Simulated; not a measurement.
**GaAs (F-43m): Zn_Ga-H, q = 0**

How does the lattice of GaAs (F-43m) respond to Zn_Ga-H at charge 0, and which states lie at the filling edge? The model is a cell of 64 host atoms with 1 Zn put on a site of the host and 1 H added.

Program: an electronic-structure code. Level of theory: plane-wave PAW DFT, PBE; relaxation and single points of a defect supercell. Results are calculated unless marked as measured.

### 1. The structure

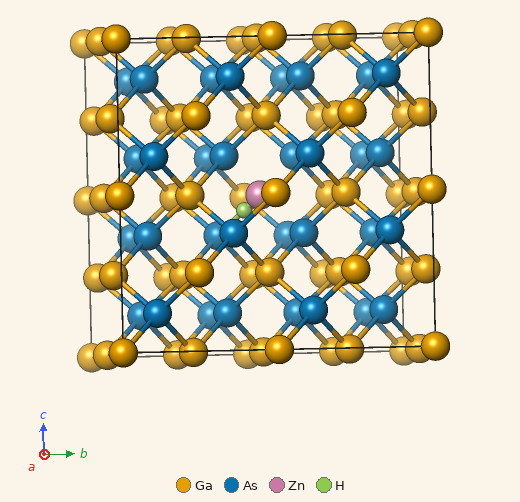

Start, viewed slightly off an axis; gallium orange, arsenic blue, zinc pink, hydrogen green. Bonds to atoms that aren't drawn are left out. Some periodic images of atoms are drawn too.

The cell holds 65 atoms: 31 Ga, 32 As, 1 Zn and 1 H. Cell: a = 11.487 Å, b = 11.487 Å, c = 11.487 Å, α = 90.0°, β = 90.0°, γ = 90.0°. It derives from GaAs (space group F-43m). Nearest the centre at fractional (0.500, 0.500, 0.500): Zn57 at 0.00 Å, H65 at 0.93 Å, As46 at 2.49 Å, As8 at 2.49 Å, As53 at 2.49 Å, As31 at 2.49 Å, Ga19 at 4.06 Å, Ga27 at 4.06 Å.

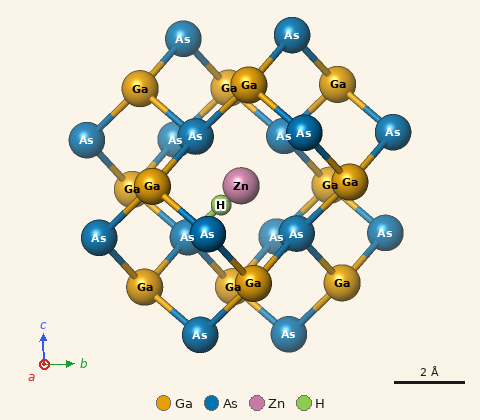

The atoms within 5 Å of the centre.

The host's dielectric constants go in as inputs: 15.80 for the electrons alone, 18.01 with the ions, from a response run on this crystal (DFPT, PBE) at that run's own cell.

The cell's shortest repeat is 11.5 Å.

Spin is on, and the cell's moment is fixed at 2 μB.

### 2. Relaxing the atoms, PBE

Each atom starts 0.05 Å or so off its site in a random direction: a symmetric start keeps its symmetry, and would miss off-centre moves and Jahn–Teller distortions. Forces are taken at the zone centre alone. The moment is locked at 2 μB to get this spin state; other moments, where tried, are runs of their own.

The input, q0_M2.relax_smeared/input.yaml:

```yaml
crystal:
  lattice:
    - [11.48698958, 0.0, 0.0]
    - [0.0, 0.0, -11.48698958]
    - [0.0, 11.48698958, 0.0]
  atoms:
    - { symbol: Ga, position: [0.0, 0.0, 0.0] }
    - { symbol: Ga, position: [0.0, 0.25, 0.25] }
    - { symbol: Ga, position: [0.25, 0.0, 0.25] }
    - { symbol: Ga, position: [0.25, 0.25, 0.0] }
    - { symbol: As, position: [0.125, 0.125, 0.375] }
    - { symbol: As, position: [0.125, 0.375, 0.125] }
    - { symbol: As, position: [0.375, 0.125, 0.125] }
    - { symbol: As, position: [0.375, 0.375, 0.375] }
    - { symbol: Ga, position: [0.0, 0.0, 0.5] }
    - { symbol: Ga, position: [0.0, 0.25, 0.75] }
    - { symbol: Ga, position: [0.25, 0.0, 0.75] }
    - { symbol: Ga, position: [0.25, 0.25, 0.5] }
    - { symbol: As, position: [0.125, 0.125, 0.875] }
    - { symbol: As, position: [0.125, 0.375, 0.625] }
    - { symbol: As, position: [0.375, 0.125, 0.625] }
    - { symbol: As, position: [0.375, 0.375, 0.875] }
    - { symbol: Ga, position: [0.0, 0.5, 0.0] }
    - { symbol: Ga, position: [0.0, 0.75, 0.25] }
    - { symbol: Ga, position: [0.25, 0.5, 0.25] }
    - { symbol: Ga, position: [0.25, 0.75, 0.0] }
    - { symbol: As, position: [0.125, 0.625, 0.375] }
    - { symbol: As, position: [0.125, 0.875, 0.125] }
    - { symbol: As, position: [0.375, 0.625, 0.125] }
    - { symbol: As, position: [0.375, 0.875, 0.375] }
    - { symbol: Ga, position: [0.0, 0.5, 0.5] }
    - { symbol: Ga, position: [0.0, 0.75, 0.75] }
    - { symbol: Ga, position: [0.25, 0.5, 0.75] }
    - { symbol: Ga, position: [0.25, 0.75, 0.5] }
    - { symbol: As, position: [0.125, 0.625, 0.875] }
    - { symbol: As, position: [0.125, 0.875, 0.625] }
    - { symbol: As, position: [0.375, 0.625, 0.625] }
    - { symbol: As, position: [0.375, 0.875, 0.875] }
    - { symbol: Ga, position: [0.5, 0.0, 0.0] }
    - { symbol: Ga, position: [0.5, 0.25, 0.25] }
    - { symbol: Ga, position: [0.75, 0.0, 0.25] }
    - { symbol: Ga, position: [0.75, 0.25, 0.0] }
    - { symbol: As, position: [0.625, 0.125, 0.375] }
    - { symbol: As, position: [0.625, 0.375, 0.125] }
    - { symbol: As, position: [0.875, 0.125, 0.125] }
    - { symbol: As, position: [0.875, 0.375, 0.375] }
    - { symbol: Ga, position: [0.5, 0.0, 0.5] }
    - { symbol: Ga, position: [0.5, 0.25, 0.75] }
    - { symbol: Ga, position: [0.75, 0.0, 0.75] }
    - { symbol: Ga, position: [0.75, 0.25, 0.5] }
    - { symbol: As, position: [0.625, 0.125, 0.875] }
    - { symbol: As, position: [0.625, 0.375, 0.625] }
    - { symbol: As, position: [0.875, 0.125, 0.625] }
    - { symbol: As, position: [0.875, 0.375, 0.875] }
    - { symbol: Ga, position: [0.5, 0.5, 0.0] }
    - { symbol: Ga, position: [0.5, 0.75, 0.25] }
    - { symbol: Ga, position: [0.75, 0.5, 0.25] }
    - { symbol: Ga, position: [0.75, 0.75, 0.0] }
    - { symbol: As, position: [0.625, 0.625, 0.375] }
    - { symbol: As, position: [0.625, 0.875, 0.125] }
    - { symbol: As, position: [0.875, 0.625, 0.125] }
    - { symbol: As, position: [0.875, 0.875, 0.375] }
    - { symbol: Zn, position: [0.5, 0.5, 0.5] }
    - { symbol: Ga, position: [0.5, 0.75, 0.75] }
    - { symbol: Ga, position: [0.75, 0.5, 0.75] }
    - { symbol: Ga, position: [0.75, 0.75, 0.5] }
    - { symbol: As, position: [0.625, 0.625, 0.875] }
    - { symbol: As, position: [0.625, 0.875, 0.625] }
    - { symbol: As, position: [0.875, 0.625, 0.625] }
    - { symbol: As, position: [0.875, 0.875, 0.875] }
    - { symbol: H, position: [0.453034, 0.453034, 0.453034] }
  host:
    repeats: [2, 2, 2]
    atoms:
      - { symbol: Ga, position: [0.0, 0.0, 0.0] }
      - { symbol: Ga, position: [0.0, 0.5, 0.5] }
      # ... 6 more atoms of the perfect host
basis:
  ecutwfc: 420
  xc_grid: 2
hamiltonian:
  xc: pbe
kpoints:
  mp_grid: { grid: [1, 1, 1] }
magnetization:
  spin_polarized: true
  initial_magnetization: 2
  spin_locking: { lock_magnetization: hard }
scf:
  occupations: { method: fermi_dirac, width: 0.01 }
  max_iter: 60
output:
  forces: true
  charged_corrections:
    epsilon: 15.8
    static_epsilon: 18.01
    defect_position: [0.5, 0.5, 0.5]
relax:
  f_tol: 0.01
  max_steps: 80
  random_displacement: { amplitude: 0.05, seed: 4963 }
checkpoint:
  write: "../q0_M2.relax_smeared.run"
  compress: false
  write_wavefunctions: true
  write_every: 100000
```

The run is started by

```
> dft run input.yaml --threads 4 --pin off --max-ram 14131MiB --backend cpu --events-out ev --progress --plain --runs-dir out
```

Numbers of over 12 decimals in the logs are rounded to 6 here.

Log:

```text
[... repeated set-up lines and file paths are left out, and long positions are rounded to six places ...]
Engine: dft, aarch64-unknown-linux-gnu
Pseudopotentials: kind: paw
Pseudopotential: Ga, paw, valence charge 13, recommended cutoff 420 eV (normal), Ga.paw
Pseudopotential: As, paw, valence charge 15, recommended cutoff 420 eV (normal), As.paw
Pseudopotential: Zn, paw, valence charge 12, recommended cutoff 420 eV (normal), Zn.paw
Pseudopotential: H, paw, valence charge 1, recommended cutoff 420 eV (normal), H.paw
Functional definition: PBE
  parameter kappa = 0.804
  parameter beta = 0.066725
  exchange = pbe_x(kappa = kappa, mu = beta*pi^2/3)
  correlation = pbe_c(beta = beta)
Crystal: 65 atoms, lattice volume = 1515.719 Å³
Basis set: ecut = 420 eV, 29423 PW (Γ), exchange–correlation on 160×160×160 points (8 copies of the dense FFT grid, shifted against one another)
Bands: 539, of which v1, the nominal top of the filled ones, is band 448 counted from 1 (447 counted from 0)
Symmetry: 1 space group operations
k-points: 1
Non-local potential: Ga, projectors of the file, l = 0: 2, l = 1: 2, l = 2: 3, l = 3: 1
Non-local potential: As, projectors of the file, l = 0: 2, l = 1: 2, l = 2: 3, l = 3: 1
Non-local potential: Zn, projectors of the file, l = 0: 2, l = 1: 2, l = 2: 3, l = 3: 1
Non-local potential: H, projectors of the file, l = 0: 2, l = 1: 1
PAW form: soft (Blöchl's): semilocal exchange-correlation on the pseudo side does not see the compensation charge
PAW one-centre angular grid: Ga, 590 points (default); XC on 64 Gauss nodes
PAW one-centre angular grid: As, 590 points (default); XC on 64 Gauss nodes
PAW one-centre angular grid: Zn, 590 points (default); XC on 64 Gauss nodes
PAW one-centre angular grid: H, 110 points (default); XC on 64 Gauss nodes
Initial density: superposition of atomic densities (chi_scale 0.1, normalization cell)
Starting moments: Σ|m| = 2 μB on 65 of 65 sites
Initial wavefunctions: pseudopotential atomic-orbital guess
Functional: x = pbe(κ = 0.804, μ = 0.219515), c = pbe(β = 0.066725)
iter 1 solved again at ethr=2.81e-3 eV; its pass at ethr=3.10e-3 eV (dr2=2.52e1 eV) is discarded
SCF iter   1: F=—  HF=-276017.364553 eV  |F-HF|=—  |Δ(HF+E_count)|=         —  Δρ=1.96e-2 (↑1.94e-2 ↓1.96e-2)  dr2=2.51e1  dr2_m=1.11e-1  M=2.000 μB ∫|m|=2.093 μB  β_m=0.30  ethr=2.81e-3  ⟨swp⟩=1.0  Hψ=5408  notcnv=0
preconditioner: auto → Kerker (q_TF=auto, 2.499 Å⁻¹)  [metal: Δε(μ)=0.008 eV  Ē_g=13.841 eV  σ=0.010 eV  W_gap=0.20  n_scr=388 (ndim 8)  ℏωp=22.9 eV  f_vac=0.005  D(μ)=59.83/eV (n_scr^D=460)]
spin=Collinear: Kerker preconditioning applied to the charge; magnetization (m = ρ↑ − ρ↓) channel mixes plain (no charge-response kernel on spin).
SCF iter   2: F=—  HF=-276014.645621 eV  |F-HF|=—  |Δ(HF+E_count)|=    2.72e0  Δρ=1.51e-2 (↑1.48e-2 ↓1.51e-2)  dr2=1.47e1  dr2_m=5.62e-2  M=2.000 μB ∫|m|=2.106 μB  β_m=0.65  ethr=2.81e-3  ⟨swp⟩=2.0  Hψ=1526  notcnv=0
SCF iter   3: F=—  HF=-276012.322638 eV  |F-HF|=—  |Δ(HF+E_count)|=    2.32e0  Δρ=5.47e-3 (↑5.47e-3 ↓5.44e-3)  dr2=2.13e0  dr2_m=1.78e-4  M=2.000 μB ∫|m|=2.141 μB  β_m=0.57  ethr=1.64e-3  ⟨swp⟩=2.0  Hψ=1516  notcnv=0  defer=172
SCF iter   4: F=—  HF=-276011.637717 eV  |F-HF|=—  |Δ(HF+E_count)|=   6.85e-1  Δρ=2.20e-3 (↑2.20e-3 ↓2.18e-3)  dr2=4.61e-1  dr2_m=9.03e-4  M=2.000 μB ∫|m|=2.147 μB  β_m=0.74  ethr=2.38e-4  ⟨swp⟩=3.0  Hψ=1764  notcnv=0  defer=172
SCF iter   5: F=—  HF=-276011.766209 eV  |F-HF|=—  |Δ(HF+E_count)|=   1.28e-1  Δρ=1.37e-3 (↑1.37e-3 ↓1.35e-3)  dr2=1.73e-1  dr2_m=4.76e-5  M=2.000 μB ∫|m|=2.145 μB  β_m=0.66  ethr=5.15e-5  ⟨swp⟩=3.0  Hψ=1900  notcnv=0  defer=172
SCF iter   6: F=—  HF=-276011.775001 eV  |F-HF|=—  |Δ(HF+E_count)|=   8.79e-3  Δρ=4.82e-4 (↑4.82e-4 ↓4.75e-4)  dr2=2.94e-2  dr2_m=2.91e-5  M=2.000 μB ∫|m|=2.143 μB  β_m=0.81  ethr=1.93e-5  ⟨swp⟩=3.0  Hψ=1698  notcnv=0  defer=172
SCF iter   7: F=—  HF=-276011.794565 eV  |F-HF|=—  |Δ(HF+E_count)|=   1.96e-2  Δρ=2.25e-4 (↑2.23e-4 ↓2.25e-4)  dr2=7.23e-3  dr2_m=2.34e-6  M=2.000 μB ∫|m|=2.143 μB  β_m=0.78  ethr=3.28e-6  ⟨swp⟩=2.0  Hψ=1659  notcnv=0  defer=172
SCF iter   8: F=—  HF=-276011.796742 eV  |F-HF|=—  |Δ(HF+E_count)|=   2.18e-3  Δρ=1.00e-4 (↑1.00e-4 ↓9.79e-5)  dr2=2.37e-3  dr2_m=1.28e-7  M=2.000 μB ∫|m|=2.143 μB  β_m=0.79  ethr=8.07e-7  ⟨swp⟩=2.0  Hψ=1802  notcnv=0  defer=172
SCF iter   9: F=—  HF=-276011.796680 eV  |F-HF|=—  |Δ(HF+E_count)|=   6.15e-5  Δρ=4.39e-5 (↑4.38e-5 ↓4.39e-5)  dr2=1.19e-3  dr2_m=5.23e-8  M=2.000 μB ∫|m|=2.143 μB  β_m=0.89  ethr=2.64e-7  ⟨swp⟩=2.0  Hψ=1751  notcnv=0  defer=172
SCF iter  10: F=—  HF=-276011.796621 eV  |F-HF|=—  |Δ(HF+E_count)|=   5.90e-5  Δρ=2.62e-5 (↑2.62e-5 ↓2.58e-5)  dr2=3.15e-4  dr2_m=1.29e-8  M=2.000 μB ∫|m|=2.143 μB  β_m=0.95  ethr=1.33e-7  ⟨swp⟩=2.0  Hψ=1173  notcnv=0  defer=172
SCF iter  11: F=—  HF=-276011.796631 eV  |F-HF|=—  |Δ(HF+E_count)|=   9.62e-6  Δρ=1.70e-5 (↑1.70e-5 ↓1.70e-5)  dr2=2.77e-5  dr2_m=6.89e-9  M=2.000 μB ∫|m|=2.143 μB  β_m=0.79  ethr=3.52e-8  ⟨swp⟩=2.0  Hψ=1803  notcnv=0  defer=172
SCF iter  12: F=—  HF=-276011.796623 eV  |F-HF|=—  |Δ(HF+E_count)|=   7.67e-6  Δρ=1.32e-5 (↑1.30e-5 ↓1.32e-5)  dr2=1.33e-5  dr2_m=8.06e-9  M=2.000 μB ∫|m|=2.143 μB  β_m=0.67  ethr=3.09e-9  ⟨swp⟩=3.0  Hψ=1809  notcnv=0  defer=172
SCF iter  13: F=—  HF=-276011.796626 eV  |F-HF|=—  |Δ(HF+E_count)|=   2.62e-6  Δρ=4.53e-6 (↑4.50e-6 ↓4.53e-6)  dr2=3.71e-6  dr2_m=3.48e-9  M=2.000 μB ∫|m|=2.143 μB  β_m=0.66  ethr=1.48e-9  ⟨swp⟩=2.0  Hψ=1803  notcnv=0  defer=172
SCF iter  14: F=-276011.796627 eV  HF=-276011.796628 eV  |F-HF|=9.15e-7  |Δ(HF+E_count)|=   2.19e-6  Δρ=3.98e-6 (↑3.92e-6 ↓3.98e-6)  dr2=2.08e-6  dr2_m=1.08e-9  M=2.000 μB ∫|m|=2.143 μB  ethr=2.79e-10  ⟨swp⟩=4.0  Hψ=3583  notcnv=0
SCF 1 converged in 14 iterations: F = -276011.796627 eV  dr2 = 2.08e-6
  greatest PAW one-centre occupation: 0.999 electrons in one spin orbital (limit 2), on the As atom at site 7 (counted from 0), in its partial waves of l = 2
relax step   1: F+E_penalty+E_count = -276011.79662683 eV  Δ(F+E_penalty+E_count) = +0.000e0 eV  max|allowed force component| = 2.146e1 eV/Å  Δτ_max = 0.0000 Å  (14 SCF iters, dr2 threshold 2.50e-6 eV, accepted)
[... the SCF cycles and remarks between the steps are left out from here to the last step ...]
relax step   2: F+E_penalty+E_count = -276017.55732995 eV  Δ(F+E_penalty+E_count) = -5.761e0 eV  max|allowed force component| = 8.054e0 eV/Å  Δτ_max = 0.1918 Å  (9 SCF iters, dr2 threshold 1.00e-4 eV, accepted)
[...]
relax step   7: F+E_penalty+E_count = -276020.19030383 eV  Δ(F+E_penalty+E_count) = -2.361e-2 eV  max|allowed force component| = 3.453e-1 eV/Å  Δτ_max = 0.1955 Å  (6 SCF iters, dr2 threshold 8.46e-6 eV, accepted)
relax step   8: F+E_penalty+E_count = -276020.23974140 eV  Δ(F+E_penalty+E_count) = -4.944e-2 eV  max|allowed force component| = 5.500e-2 eV/Å  Δτ_max = 0.1514 Å  (5 SCF iters, dr2 threshold 4.98e-5 eV, accepted)
relax step   9: F+E_penalty+E_count = -276020.24029535 eV  Δ(F+E_penalty+E_count) = -5.539e-4 eV  max|allowed force component| = 5.105e-2 eV/Å  Δτ_max = 0.0576 Å  (7 SCF iters, dr2 threshold 1.89e-7 eV, accepted)
relax step  10: F+E_penalty+E_count = -276020.24163016 eV  Δ(F+E_penalty+E_count) = -1.335e-3 eV  max|allowed force component| = 3.934e-2 eV/Å  Δτ_max = 0.0409 Å  (7 SCF iters, dr2 threshold 1.63e-7 eV, accepted)
relax step  11: F+E_penalty+E_count = -276020.24079344 eV  Δ(F+E_penalty+E_count) = +8.367e-4 eV  max|allowed force component| = 9.285e-2 eV/Å  Δτ_max = 0.0354 Å  (6 SCF iters, dr2 threshold 9.19e-7 eV, rejected (line search))
relax step  12: F+E_penalty+E_count = -276020.24312071 eV  Δ(F+E_penalty+E_count) = -1.491e-3 eV  max|allowed force component| = 1.938e-2 eV/Å  Δτ_max = 0.0083 Å  (8 SCF iters, accepted)
relax step  13: F+E_penalty+E_count = -276020.24368900 eV  Δ(F+E_penalty+E_count) = -5.683e-4 eV  max|allowed force component| = 6.440e-3 eV/Å  Δτ_max = 0.0071 Å  (6 SCF iters, accepted)
relax step  14: F+E_penalty+E_count = -276020.24380370 eV  Δ(F+E_penalty+E_count) = -1.147e-4 eV  max|allowed force component| = 3.927e-3 eV/Å  Δτ_max = 0.0024 Å  (6 SCF iters, accepted)
SCF iter   1: F=—  HF=-276020.243898 eV  |F-HF|=—  |Δ(HF+E_count)|=         —  Δρ=6.49e-5 (↑3.18e-5 ↓6.49e-5)  dr2=7.86e-5  dr2_m=1.04e-5  M=2.000 μB ∫|m|=2.161 μB  β_m=0.30  ethr=8.19e-8  ⟨swp⟩=5.0  Hψ=2670  notcnv=0  defer=8
SCF iter   2: F=—  HF=-276020.243844 eV  |F-HF|=—  |Δ(HF+E_count)|=   5.43e-5  Δρ=4.80e-5 (↑2.31e-5 ↓4.80e-5)  dr2=4.20e-5  dr2_m=5.93e-6  M=2.000 μB ∫|m|=2.161 μB  β_m=0.65  ethr=8.77e-9  ⟨swp⟩=1.0  Hψ=1240  notcnv=0  defer=8
SCF iter   3: F=—  HF=-276020.243848 eV  |F-HF|=—  |Δ(HF+E_count)|=   4.28e-6  Δρ=4.32e-6 (↑2.61e-6 ↓4.32e-6)  dr2=5.37e-7  dr2_m=7.13e-8  M=2.000 μB ∫|m|=2.162 μB  β_m=0.70  ethr=4.69e-9  ⟨swp⟩=2.5  Hψ=1308  notcnv=0  defer=8
iter 4 did not close the SCF: its close was put off for a magnetic moment that had not settled (scf_convergence_deferred on its scf_iter line)
SCF iter   4: F=-276020.243848 eV  HF=-276020.243848 eV  |F-HF|=2.88e-8  |Δ(HF+E_count)|=   2.07e-7  Δρ=1.79e-6 (↑1.21e-6 ↓1.79e-6)  dr2=9.64e-8  dr2_m=1.26e-8  M=2.000 μB ∫|m|=2.162 μB  β_m=0.73  ethr=1.12e-11  ⟨swp⟩=4.0  Hψ=3770  notcnv=0
iter 5 did not close the SCF: its close was put off for a magnetic moment that had not settled (scf_convergence_deferred on its scf_iter line)
SCF iter   5: F=-276020.243848 eV  HF=-276020.243848 eV  |F-HF|=5.88e-9  |Δ(HF+E_count)|=   4.67e-8  Δρ=6.58e-7 (↑5.18e-7 ↓6.58e-7)  dr2=1.09e-8  dr2_m=1.42e-9  M=2.000 μB ∫|m|=2.162 μB  β_m=0.68  ethr=1.08e-11  ⟨swp⟩=2.0  Hψ=2899  notcnv=0
SCF iter   6: F=-276020.243848 eV  HF=-276020.243848 eV  |F-HF|=3.49e-10  |Δ(HF+E_count)|=   4.60e-9  Δρ=3.01e-7 (↑2.71e-7 ↓3.01e-7)  dr2=2.74e-9  dr2_m=2.79e-10  M=2.000 μB ∫|m|=2.162 μB  ethr=1.22e-12  ⟨swp⟩=1.0  Hψ=2579  notcnv=0
SCF 15 converged in 6 iterations: F = -276020.243848 eV  dr2 = 2.74e-9
relax step  15: F+E_penalty+E_count = -276020.24384808 eV  Δ(F+E_penalty+E_count) = -4.438e-5 eV  max|allowed force component| = 2.526e-3 eV/Å  Δτ_max = 0.0032 Å  (6 SCF iters, accepted)
NSCF: frozen V_eff on 1 k-points
the band table was solved once a step of the walk had ended and its energy, with any forces and stress, was formed, with the checks that follow a solve (3140 applications of the Hamiltonian). They found nothing against the state; [...]
SCF converged after 6 iterations
Stability checked in part: among states of this total moment the steps that led to this state did not find it unstable. No probe was made; neither looks for a lower state of another moment (fixed_total_moment; see scf.lower_state_search)
Magnetization: 2.0000 μB (449.0000 up, 447.0000 down)
Absolute magnetization: 2.0286 μB (∫|ρ↑−ρ↓|, with the PAW one-centre terms)
Spin contamination: 0.0003 ħ² per cell (⟨S²⟩ above its minimum at these occupations)
Per-site moments (μB) at R_I (Å): [(0.016498, 1.022391), (0.014531, 1.021329), (0.014887, 1.021083), [... 62 left out ...]
Free energy (F): -276020.243848 eV
Harris-Foulkes:  -276020.243848 eV  (|F-HF|=3.49e-10)
Internal energy: -276020.237015 eV  (E = F + TS)
E sigma→0 (E₀):  -276020.240431 eV
Entropy (-TS):   -0.006833 eV (-0.105 meV/atom)
Fermi energy:    7.707416 (↑ 8.089852, ↓ 7.629226) eV
--- Per-component energies (eV) ---
  E_band       = -10349.798398
  E_kinetic    = 7033.249900
  E_local      = -127645.551847  (includes V_loc(G=0)·N_el)
  E_nonlocal   = -7668.894162
  E_hartree    = 64035.098073
  E_xc         = -4811.577303
  E_vxc        = -4383.298878  (∫ρ·V_xc dr)
  E_paw        = -122229.143801  (= ΣΔE_a)
  E_vpaw       = -5755.493171  (= ΣTr[D̂ρ^β])
  E_aug_tail   = -0.004987  (compensation charges beyond the density's cutoff)
  E_ewald      = -84733.412888
  E_smearing   = -0.006833  (= −TS)
  E_closure    = 0.000000  (closes the sum)
  Σ components = -276020.243848   (vs F -276020.243848, Δ=0.00e0)
--- Forces (eV/Å), atoms counted from 1 ---
  atom   1  Ga    -0.00027478    -0.00042486     0.00038410
  atom   2  Ga     0.00032372    -0.00010508     0.00000118
  [... 5 atoms left out ...]
  atom   8  As    -0.00056042    -0.00023136     0.00019322
  [... 10 atoms left out ...]
  atom  19  Ga    -0.00060854    -0.00078543     0.00167123
  [... 7 atoms left out ...]
  atom  27  Ga    -0.00035188    -0.00054265     0.00173046
  [... 3 atoms left out ...]
  atom  31  As    -0.00047274    -0.00114451    -0.00117064
  [... 10 atoms left out ...]
  atom  42  Ga     0.00014464     0.00022328     0.00134287
  [... 1 atom left out ...]
  atom  44  Ga     0.00009750     0.00041024     0.00150446
  [... 1 atom left out ...]
  atom  46  As    -0.00048647    -0.00106263    -0.00167171
  [... 6 atoms left out ...]
  atom  53  As    -0.00016127    -0.00063984    -0.00126898
  [... 3 atoms left out ...]
  atom  57  Zn     0.00045715     0.00124060     0.00252565
  [... 7 atoms left out ...]
  atom  65  H      0.00003302    -0.00003248    -0.00116557
  max |Σ_I F_I| component: 1.36e-5 eV/Å
--- Band table (eV) ---
  k-point 0 ↑: bands = ["-27.9293", "-27.8800", "-27.8730", "-27.8112", [... 531 left out ...] "13.2185", "13.2275", "13.2342", "13.2375"]
  k-point 0 ↓: bands = ["-27.9247", "-27.8740", "-27.8697", "-27.8057", [... 531 left out ...] "13.2447", "13.2562", "13.2644", "13.2682"]
--- Relaxed structure (15 steps of the walk, 14 accepted, 0 SCFs on fresh bases) ---
  F+E_penalty+E_count = -276020.24384808 eV   max|allowed force component| = 2.526e-3 eV/Å
  atoms:
    - { symbol: Ga, position: [-0.000484, 0.000328, -0.000158] }
    - { symbol: Ga, position: [-0.001611, 0.250346, 0.249915] }
    [... 5 atoms left out ...]
    - { symbol: As, position: [0.354998, 0.355320, 0.355322] }
    [... 10 atoms left out ...]
    - { symbol: Ga, position: [0.243127, 0.504446, 0.243457] }
    [... 7 atoms left out ...]
    - { symbol: Ga, position: [0.250357, 0.501506, 0.751274] }
    [... 3 atoms left out ...]
    - { symbol: As, position: [0.373213, 0.628018, 0.628850] }
    [... 10 atoms left out ...]
    - { symbol: Ga, position: [0.500562, 0.251445, 0.751049] }
    [... 1 atom left out ...]
    - { symbol: Ga, position: [0.750720, 0.251450, 0.500886] }
    [... 1 atom left out ...]
    - { symbol: As, position: [0.628560, 0.373095, 0.628894] }
    [... 6 atoms left out ...]
    - { symbol: As, position: [0.628516, 0.628023, 0.373535] }
    [... 3 atoms left out ...]
    - { symbol: Zn, position: [0.528393, 0.529187, 0.528707] }
    [... 7 atoms left out ...]
    - { symbol: H, position: [0.431802, 0.431959, 0.432144] }
```

It took 10 min on 4 threads of Arm Neoverse V1, shared host; peak memory 4.6 GiB.

(Continued in part 2 of 2.)

[Logs are printed without paths, hosts, clocks, repeated set-up lines and the standing remarks that a program may print on its own settings, such as how far it seeks lower states.]

[Hosts, paths, dates, database ids (printed as entryN), source tags and the programs' standing remarks are cut or masked in the printed files.]

[A defect's name tells the site on which it was built; relaxed atoms can leave that site.]

[For some hosts the program warned that the k-mesh of the response run may be too coarse for force constants and the static dielectric constant; such warnings are not shown here.]
